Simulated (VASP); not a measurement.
# How the atoms sit in ZrO₂

ZrO₂ in the tetragonal space group P4₂/nmc, a = 3.561 Å and c = 5.111 Å. The picture shows the structure after relaxing cell and atoms with LDA in VASP.

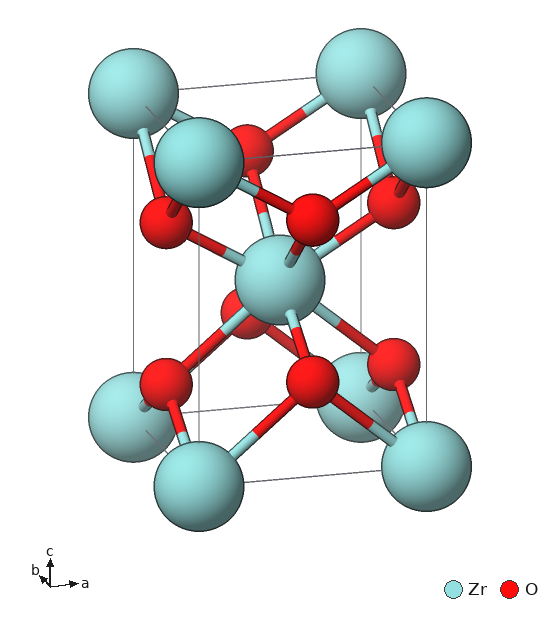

An atom on a face belongs half to this cell, one on an edge a quarter and one at a corner an eighth, since the neighbouring cells share it. That gives:

| element | place | drawn | share of each | atoms |
| --- | --- | --- | --- | --- |
| Zr | at a corner | 8 | 1/8 | 1 |
| Zr | inside | 1 | 1 | 1 |
| O | on a face | 8 | 1/2 | 4 |

So the cell holds 2 Zr and 4 O, which is two formula units of ZrO₂.

Its volume is 64.81 Å³ and the atoms in it weigh 246.44 u, so the density is 246.44 × 1.6605 / 64.81 = 6.31 g/cm³.

Pure ZrO₂ takes this form only at high temperature.

Run time: 9.6 s on 8 MPI ranks of Intel Xeon 6975P-C (Granite Rapids), shared host (VASP, cell relaxation, LDA, ZrO2, 6 atoms, k-mesh 6×6×4, cutoff 560 eV).
